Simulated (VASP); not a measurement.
# Geometry relaxation of WS₂ (part 1 of 4)

System: WS₂ (slab, 6 atoms in the cell).
Method: Kohn-Sham DFT of a periodic cell, LDA, VASP PAW LDA potentials, recommended, no spin polarisation (VASP 6.6.1).

The structure derives from an entry of the Crystallography Open Database.

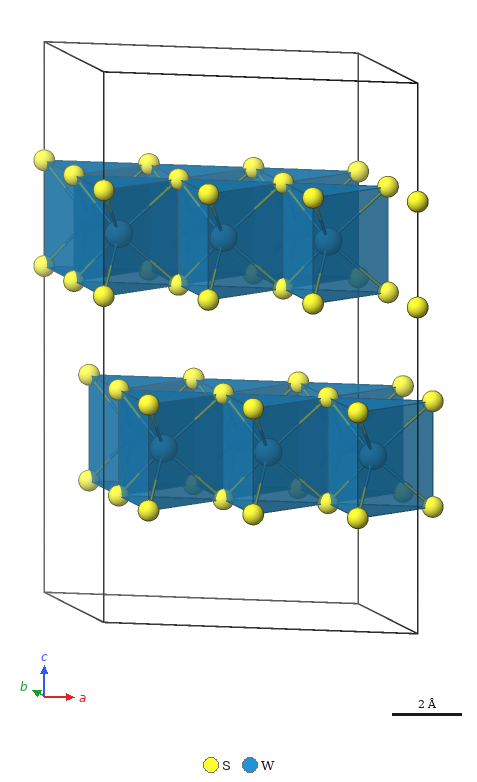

Figure 1. The structure as given in the input (polyhedral view of the 3 × 2 repeat of the cell, with the vacuum cut short, seen slightly off an axis; polyhedra are completed across the faces of the cell). An atom can appear more than once, as a periodic image.

Results in brief

```csv
quantity,value
outcome,converged
electrons treated,52
free energy,−52.4113 eV
gap on the k-point mesh,1.37 eV
final volume,231.63 Å³
largest force (length of the vector) at the end,0.008 eV/Å
hardware,"2 threads of AMD EPYC (Zen 5), 450 GiB of memory available, shared host"
wall time,14 min (CPU time 27 min)
peak memory,0.41 GiB
```

Remarks

Spin–orbit coupling is left out, which matters for W.

INCAR
```
SYSTEM = WS2
ALGO     = Normal         ! electronic algorithm
EDIFF    = 1E-6           ! SCF threshold, eV
EDIFFG   = -0.01          ! ionic threshold
ENCUT    = 600            ! plane-wave cutoff, eV
IBRION   = 2              ! ionic algorithm
ISIF     = 3              ! what is computed and relaxed
ISMEAR   = 0              ! smearing method
KPAR     = 2            
LASPH    = .True.         ! aspherical terms in the spheres
LATTICE_CONSTRAINTS= .TRUE. .TRUE. .FALSE.
LCHARG   = .False.        ! write CHGCAR
LREAL    = .False.        ! projectors in reciprocal space
LWAVE    = .False.        ! write WAVECAR
NELM     = 80             ! most SCF steps
NSW      = 90             ! ionic steps
PREC     = Accurate       ! precision mode
SIGMA    = 0.03           ! smearing width, eV
```

KPOINTS
```
k-points
0
Gamma
  12 12 1
  0 0 0
```

POSCAR
```
WS2
1.0
    3.1580000000      0.0000000000      0.0000000000
   -1.5790000000      2.7349082300      0.0000000000
    0.0000000000      0.0000000000     27.2936903300
S W
4 2
Direct
    0.3333333300      0.6666666700      0.3297465400
    0.3333333300      0.6666666700      0.4444381400
    0.0000000000      0.0000000000      0.5555618600
    0.0000000000      0.0000000000      0.6702534600
    0.6666666700      0.3333333300      0.3877810800
    0.3333333300      0.6666666700      0.6135964000
```

Command:
```bash
cat potpaw_LDA.64/S/POTCAR potpaw_LDA.64/W_sv/POTCAR > POTCAR
mpirun -np 2 vasp_std > vasp.out
```

OSZICAR
```
N       E                     dE             d eps       ncg     rms          rms(c)
DAV:   1     0.518000347150E+03    0.51800E+03   -0.29547E+04  1450   0.163E+03
DAV:   2    -0.155596044754E+02   -0.53356E+03   -0.52275E+03  1525   0.378E+02
DAV:   3    -0.538046117278E+02   -0.38245E+02   -0.37973E+02  1486   0.970E+01
DAV:   4    -0.550673158220E+02   -0.12627E+01   -0.12594E+01  1521   0.188E+01
DAV:   5    -0.551104051721E+02   -0.43089E-01   -0.43069E-01  1606   0.340E+00    0.387E+01
DAV:   6    -0.527798165888E+02    0.23306E+01   -0.13272E+01  1380   0.210E+01    0.166E+01
DAV:   7    -0.525298883394E+02    0.24993E+00   -0.40362E+00  1404   0.943E+00    0.611E+00
DAV:   8    -0.523766590352E+02    0.15323E+00   -0.67362E-01  1606   0.485E+00    0.179E+00
DAV:   9    -0.523777888405E+02   -0.11298E-02   -0.79800E-02  1617   0.138E+00    0.904E-01
DAV:  10    -0.523744751505E+02    0.33137E-02   -0.22565E-02  1502   0.960E-01    0.242E-01
DAV:  11    -0.523744387215E+02    0.36429E-04   -0.17410E-03  1487   0.255E-01    0.118E-01
DAV:  12    -0.523744512284E+02   -0.12507E-04   -0.18991E-04  1524   0.828E-02    0.563E-02
DAV:  13    -0.523745448630E+02   -0.93635E-04   -0.98686E-05  1548   0.448E-02    0.212E-02
DAV:  14    -0.523747022607E+02   -0.15740E-03   -0.51952E-05  1444   0.285E-02    0.157E-02
DAV:  15    -0.523748331362E+02   -0.13088E-03   -0.22118E-05  1292   0.164E-02    0.654E-03
DAV:  16    -0.523749982301E+02   -0.16509E-03   -0.22819E-05  1278   0.134E-02    0.675E-03
DAV:  17    -0.523750368902E+02   -0.38660E-04   -0.15241E-06  1068   0.415E-03    0.336E-03
DAV:  18    -0.523750784762E+02   -0.41586E-04   -0.19269E-06  1077   0.445E-03    0.154E-03
DAV:  19    -0.523750905196E+02   -0.12043E-04   -0.51898E-07  1028   0.200E-03    0.186E-03
DAV:  20    -0.523750958967E+02   -0.53772E-05   -0.19637E-07   997   0.166E-03    0.672E-04
DAV:  21    -0.523750985557E+02   -0.26590E-05   -0.26187E-07  1020   0.144E-03    0.816E-04
DAV:  22    -0.523751003329E+02   -0.17772E-05   -0.47897E-08   988   0.820E-04    0.366E-04
DAV:  23    -0.523751021662E+02   -0.18333E-05   -0.47979E-08   988   0.507E-04    0.108E-04
DAV:  24    -0.523751037714E+02   -0.16052E-05   -0.59528E-08   981   0.448E-04    0.180E-04
DAV:  25    -0.523751043025E+02   -0.53117E-06   -0.17317E-08   988   0.287E-04
   1 F= -.52375104E+02 E0= -.52375104E+02  d E =-.523751E+02
       N       E                     dE             d eps       ncg     rms          rms(c)
DAV:   1    -0.527174983074E+02   -0.34239E+00   -0.23790E+01  1207   0.480E+01    0.108E+01
DAV:   2    -0.524702828972E+02    0.24722E+00   -0.28640E+00  1306   0.123E+01    0.270E+00
DAV:   3    -0.523558175862E+02    0.11447E+00   -0.27614E-01  1420   0.343E+00    0.993E-01
DAV:   4    -0.523473486141E+02    0.84690E-02   -0.56360E-02  1372   0.151E+00    0.761E-01
DAV:   5    -0.523461495320E+02    0.11991E-02   -0.55172E-03  1621   0.447E-01    0.594E-01
DAV:   6    -0.523455460269E+02    0.60351E-03   -0.15097E-03  1487   0.253E-01    0.927E-02
DAV:   7    -0.523454068763E+02    0.13915E-03   -0.95668E-04  1437   0.201E-01    0.575E-02
DAV:   8    -0.523454100503E+02   -0.31740E-05   -0.55888E-05  1478   0.497E-02    0.309E-02
DAV:   9    -0.523454143457E+02   -0.42954E-05   -0.83479E-06  1364   0.156E-02    0.201E-02
DAV:  10    -0.523454167097E+02   -0.23640E-05   -0.21380E-06  1014   0.113E-02    0.533E-03
DAV:  11    -0.523454201551E+02   -0.34455E-05   -0.53097E-07   988   0.408E-03    0.330E-03
DAV:  12    -0.523454252508E+02   -0.50957E-05   -0.45599E-07  1028   0.279E-03    0.906E-04
DAV:  13    -0.523454265919E+02   -0.13411E-05   -0.66162E-08   974   0.136E-03    0.888E-04
DAV:  14    -0.523454304355E+02   -0.38436E-05   -0.29408E-07  1006   0.145E-03    0.467E-04
DAV:  15    -0.523454324705E+02   -0.20350E-05   -0.18882E-07   998   0.104E-03    0.655E-04
DAV:  16    -0.523454330223E+02   -0.55175E-06   -0.25816E-08   946   0.533E-04
   2 F= -.52345433E+02 E0= -.52345433E+02  d E =0.296713E-01
       N       E                     dE             d eps       ncg     rms          rms(c)
DAV:   1    -0.525364702818E+02   -0.19104E+00   -0.79322E+00  1207   0.284E+01    0.578E+00
DAV:   2    -0.524496639338E+02    0.86806E-01   -0.94159E-01  1269   0.708E+00    0.159E+00
DAV:   3    -0.524123746024E+02    0.37289E-01   -0.96940E-02  1434   0.196E+00    0.509E-01
DAV:   4    -0.524099054788E+02    0.24691E-02   -0.17668E-02  1362   0.814E-01    0.358E-01
DAV:   5    -0.524095283304E+02    0.37715E-03   -0.18055E-03  1734   0.261E-01    0.301E-01
DAV:   6    -0.524093554940E+02    0.17284E-03   -0.73998E-04  1595   0.145E-01    0.606E-02
DAV:   7    -0.524093114183E+02    0.44076E-04   -0.21870E-04  1460   0.104E-01    0.279E-02
DAV:   8    -0.524093164200E+02   -0.50017E-05   -0.21871E-05  1505   0.303E-02    0.138E-02
DAV:   9    -0.524093202714E+02   -0.38513E-05   -0.26554E-06  1108   0.101E-02    0.812E-03
DAV:  10    -0.524093241786E+02   -0.39072E-05   -0.61740E-07  1006   0.542E-03    0.306E-03
DAV:  11    -0.524093277115E+02   -0.35329E-05   -0.35540E-07   996   0.294E-03    0.989E-04
DAV:  12    -0.524093294857E+02   -0.17742E-05   -0.11355E-07   967   0.149E-03    0.757E-04
DAV:  13    -0.524093324283E+02   -0.29426E-05   -0.21316E-07  1020   0.131E-03    0.455E-04
DAV:  14    -0.524093346922E+02   -0.22638E-05   -0.17631E-07   982   0.107E-03    0.307E-04
DAV:  15    -0.524093361964E+02   -0.15042E-05   -0.16249E-07  1013   0.943E-04    0.293E-04
DAV:  16    -0.524093366341E+02   -0.43772E-06   -0.35048E-08   946   0.532E-04
   3 F= -.52409337E+02 E0= -.52409337E+02  d E =-.342323E-01
       N       E                     dE             d eps       ncg     rms          rms(c)
DAV:   1    -0.524093575120E+02   -0.21316E-04   -0.17796E-03  1234   0.422E-01    0.877E-02
DAV:   2    -0.524093381693E+02    0.19343E-04   -0.21332E-04  1326   0.106E-01    0.231E-02
DAV:   3    -0.524093298106E+02    0.83587E-05   -0.21438E-05  1420   0.292E-02    0.801E-03
DAV:   4    -0.524093292469E+02    0.56370E-06   -0.39104E-06  1213   0.123E-02
   4 F= -.52409329E+02 E0= -.52409329E+02  d E =-.342249E-01
       N       E                     dE             d eps       ncg     rms          rms(c)
DAV:   1    -0.524099223416E+02   -0.59253E-03   -0.26503E-02  1276   0.133E+00    0.173E-01
DAV:   2    -0.524096677452E+02    0.25460E-03   -0.24378E-03  1220   0.350E-01    0.671E-02
DAV:   3    -0.524095979677E+02    0.69778E-04   -0.15083E-04  1430   0.764E-02    0.446E-02
DAV:   4    -0.524095828212E+02    0.15146E-04   -0.34760E-05  1400   0.343E-02    0.369E-02
DAV:   5    -0.524095787357E+02    0.40856E-05   -0.73150E-06  1476   0.178E-02    0.155E-02
DAV:   6    -0.524095772378E+02    0.14979E-05   -0.65121E-06  1275   0.163E-02    0.415E-03
DAV:   7    -0.524095772591E+02   -0.21296E-07   -0.94267E-07   862   0.651E-03
   5 F= -.52409577E+02 E0= -.52409577E+02  d E =-.248012E-03
       N       E                     dE             d eps       ncg     rms          rms(c)
DAV:   1    -0.524099202979E+02   -0.34306E-03   -0.25097E-02  1283   0.129E+00    0.170E-01
DAV:   2    -0.524096862423E+02    0.23406E-03   -0.23038E-03  1227   0.341E-01    0.651E-02
DAV:   3    -0.524096210137E+02    0.65229E-04   -0.14176E-04  1437   0.741E-02    0.416E-02
DAV:   4    -0.524096070133E+02    0.14000E-04   -0.33008E-05  1378   0.334E-02    0.347E-02
DAV:   5    -0.524096033807E+02    0.36326E-05   -0.60436E-06  1310   0.165E-02    0.152E-02
DAV:   6    -0.524096020036E+02    0.13771E-05   -0.64764E-06  1260   0.172E-02    0.397E-03
DAV:   7    -0.524096020399E+02   -0.36255E-07   -0.94238E-07   834   0.689E-03
   6 F= -.52409602E+02 E0= -.52409602E+02  d E =-.272793E-03
       N       E                     dE             d eps       ncg     rms          rms(c)
DAV:   1    -0.524096632943E+02   -0.61291E-04   -0.35105E-03  1276   0.485E-01    0.641E-02
DAV:   2    -0.524096295724E+02    0.33722E-04   -0.32446E-04  1206   0.128E-01    0.248E-02
DAV:   3    -0.524096203803E+02    0.91921E-05   -0.20294E-05  1430   0.279E-02    0.158E-02
DAV:   4    -0.524096183906E+02    0.19897E-05   -0.46681E-06  1201   0.127E-02    0.131E-02
DAV:   5    -0.524096179410E+02    0.44955E-06   -0.87491E-07   764   0.717E-03
   7 F= -.52409618E+02 E0= -.52409618E+02  d E =-.288694E-03
       N       E                     dE             d eps       ncg     rms          rms(c)
DAV:   1    -0.524098747034E+02   -0.25631E-03   -0.18366E-02  1199   0.105E+00    0.286E-01
DAV:   2    -0.524096894940E+02    0.18521E-03   -0.14290E-03  1380   0.258E-01    0.784E-02
DAV:   3    -0.524096179897E+02    0.71504E-04   -0.21900E-04  1423   0.851E-02    0.277E-02
DAV:   4    -0.524096125450E+02    0.54447E-05   -0.41473E-05  1422   0.403E-02    0.134E-02
DAV:   5    -0.524096118259E+02    0.71909E-06   -0.28910E-06  1102   0.115E-02
   8 F= -.52409612E+02 E0= -.52409612E+02  d E =0.611517E-05
       N       E                     dE             d eps       ncg     rms          rms(c)
DAV:   1    -0.524097244843E+02   -0.11194E-03   -0.56565E-03  1185   0.578E-01    0.159E-01
DAV:   2    -0.524096737942E+02    0.50690E-04   -0.43843E-04  1352   0.142E-01    0.447E-02
DAV:   3    -0.524096532984E+02    0.20496E-04   -0.65650E-05  1402   0.464E-02    0.147E-02
DAV:   4    -0.524096516467E+02    0.16517E-05   -0.12447E-05  1392   0.221E-02    0.681E-03
DAV:   5    -0.524096514740E+02    0.17268E-06   -0.79364E-07   890   0.633E-03
   9 F= -.52409651E+02 E0= -.52409651E+02  d E =-.335330E-04
       N       E                     dE             d eps       ncg     rms          rms(c)
DAV:   1    -0.524096583352E+02   -0.66885E-05   -0.33902E-03  1228   0.574E-01    0.320E-02
DAV:   2    -0.524096917697E+02   -0.33435E-04   -0.40651E-04  1234   0.122E-01    0.165E-02
DAV:   3    -0.524096910193E+02    0.75034E-06   -0.12904E-05  1353   0.270E-02    0.761E-03
DAV:   4    -0.524096907585E+02    0.26088E-06   -0.21730E-06  1125   0.823E-03
  10 F= -.52409691E+02 E0= -.52409691E+02  d E =-.392845E-04
       N       E                     dE             d eps       ncg     rms          rms(c)
DAV:   1    -0.524094903579E+02    0.20066E-03   -0.30552E-02  1228   0.172E+00    0.940E-02
DAV:   2    -0.524097922523E+02   -0.30189E-03   -0.36220E-03  1227   0.364E-01    0.489E-02
DAV:   3    -0.524097848919E+02    0.73604E-05   -0.10619E-04  1374   0.790E-02    0.241E-02
DAV:   4    -0.524097827092E+02    0.21827E-05   -0.20853E-05  1363   0.249E-02    0.144E-02
DAV:   5    -0.524097832635E+02   -0.55437E-06   -0.52196E-06  1342   0.148E-02
  11 F= -.52409783E+02 E0= -.52409783E+02  d E =-.131790E-03
       N       E                     dE             d eps       ncg     rms          rms(c)
DAV:   1    -0.524086875004E+02    0.10952E-02   -0.12134E-01  1228   0.344E+00    0.190E-01
DAV:   2    -0.524098840909E+02   -0.11966E-02   -0.14470E-02  1227   0.729E-01    0.965E-02
DAV:   3    -0.524098580080E+02    0.26083E-04   -0.44612E-04  1388   0.160E-01    0.456E-02
DAV:   4    -0.524098495567E+02    0.84513E-05   -0.80049E-05  1523   0.493E-02    0.274E-02
DAV:   5    -0.524098513988E+02   -0.18422E-05   -0.19973E-05  1374   0.284E-02    0.204E-02
DAV:   6    -0.524098496516E+02    0.17472E-05   -0.12013E-05  1441   0.231E-02    0.855E-03
DAV:   7    -0.524098498003E+02   -0.14868E-06   -0.21534E-06  1107   0.790E-03
  12 F= -.52409850E+02 E0= -.52409850E+02  d E =-.198326E-03
       N       E                     dE             d eps       ncg     rms          rms(c)
DAV:   1    -0.524098544181E+02   -0.47665E-05   -0.88353E-05  1243   0.105E-01    0.381E-03
DAV:   2    -0.524098556105E+02   -0.11924E-05   -0.14620E-05  1454   0.231E-02    0.482E-03
DAV:   3    -0.524098555908E+02    0.19695E-07   -0.67613E-07   883   0.540E-03
  13 F= -.52409856E+02 E0= -.52409856E+02  d E =-.579050E-05
       N       E                     dE             d eps       ncg     rms          rms(c)
DAV:   1    -0.524098636458E+02   -0.80353E-05   -0.77228E-04  1243   0.314E-01    0.108E-02
DAV:   2    -0.524098731923E+02   -0.95465E-05   -0.11227E-04  1213   0.657E-02    0.823E-03
DAV:   3    -0.524098730115E+02    0.18078E-06   -0.27617E-06  1067   0.129E-02
  14 F= -.52409873E+02 E0= -.52409873E+02  d E =-.232112E-04
       N       E                     dE             d eps       ncg     rms          rms(c)
DAV:   1    -0.524098700426E+02    0.31497E-05   -0.30935E-03  1236   0.629E-01    0.223E-02
DAV:   2    -0.524099081707E+02   -0.38128E-04   -0.45343E-04  1185   0.132E-01    0.162E-02
DAV:   3    -0.524099076157E+02    0.55494E-06   -0.12736E-05  1304   0.267E-02    0.794E-03
DAV:   4    -0.524099072038E+02    0.41194E-06   -0.20819E-06  1127   0.903E-03
  15 F= -.52409907E+02 E0= -.52409907E+02  d E =-.574035E-04
       N       E                     dE             d eps       ncg     rms          rms(c)
DAV:   1    -0.524098243341E+02    0.83282E-04   -0.12518E-02  1236   0.126E+00    0.453E-02
DAV:   2    -0.524099783147E+02   -0.15398E-03   -0.18265E-03  1185   0.264E-01    0.316E-02
DAV:   3    -0.524099757566E+02    0.25581E-05   -0.50130E-05  1304   0.540E-02    0.153E-02
DAV:   4    -0.524099742331E+02    0.15235E-05   -0.95861E-06  1207   0.186E-02    0.930E-03
DAV:   5    -0.524099745510E+02   -0.31788E-06   -0.25125E-06  1094   0.899E-03
  16 F= -.52409975E+02 E0= -.52409975E+02  d E =-.124751E-03
       N       E                     dE             d eps       ncg     rms          rms(c)
DAV:   1    -0.524095060481E+02    0.46819E-03   -0.49717E-02  1236   0.252E+00    0.937E-02
DAV:   2    -0.524101162994E+02   -0.61025E-03   -0.73325E-03  1185   0.529E-01    0.615E-02
DAV:   3    -0.524101078256E+02    0.84738E-05   -0.21640E-04  1283   0.111E-01    0.274E-02
DAV:   4    -0.524101024444E+02    0.53812E-05   -0.38756E-05  1592   0.366E-02    0.166E-02
DAV:   5    -0.524101034934E+02   -0.10490E-05   -0.89531E-06  1223   0.166E-02    0.144E-02
DAV:   6    -0.524101028785E+02    0.61496E-06   -0.54815E-06  1278   0.165E-02
  17 F= -.52410103E+02 E0= -.52410103E+02  d E =-.253078E-03
       N       E                     dE             d eps       ncg     rms          rms(c)
DAV:   1    -0.524079335909E+02    0.21699E-02   -0.19976E-01  1236   0.504E+00    0.190E-01
DAV:   2    -0.524103929962E+02   -0.24594E-02   -0.29547E-02  1185   0.106E+00    0.122E-01
DAV:   3    -0.524103559621E+02    0.37034E-04   -0.87810E-04  1283   0.225E-01    0.542E-02
DAV:   4    -0.524103352239E+02    0.20738E-04   -0.16072E-04  1594   0.734E-02    0.324E-02
DAV:   5    -0.524103391205E+02   -0.38966E-05   -0.35790E-05  1253   0.333E-02    0.281E-02
DAV:   6    -0.524103365933E+02    0.25272E-05   -0.23166E-05  1463   0.335E-02    0.117E-02
DAV:   7    -0.524103366754E+02   -0.82076E-07   -0.39911E-06  1215   0.111E-02
  18 F= -.52410337E+02 E0= -.52410337E+02  d E =-.486875E-03
       N       E                     dE             d eps       ncg     rms          rms(c)
DAV:   1    -0.524010748064E+02    0.92618E-02   -0.80009E-01  1236   0.101E+01    0.383E-01
```
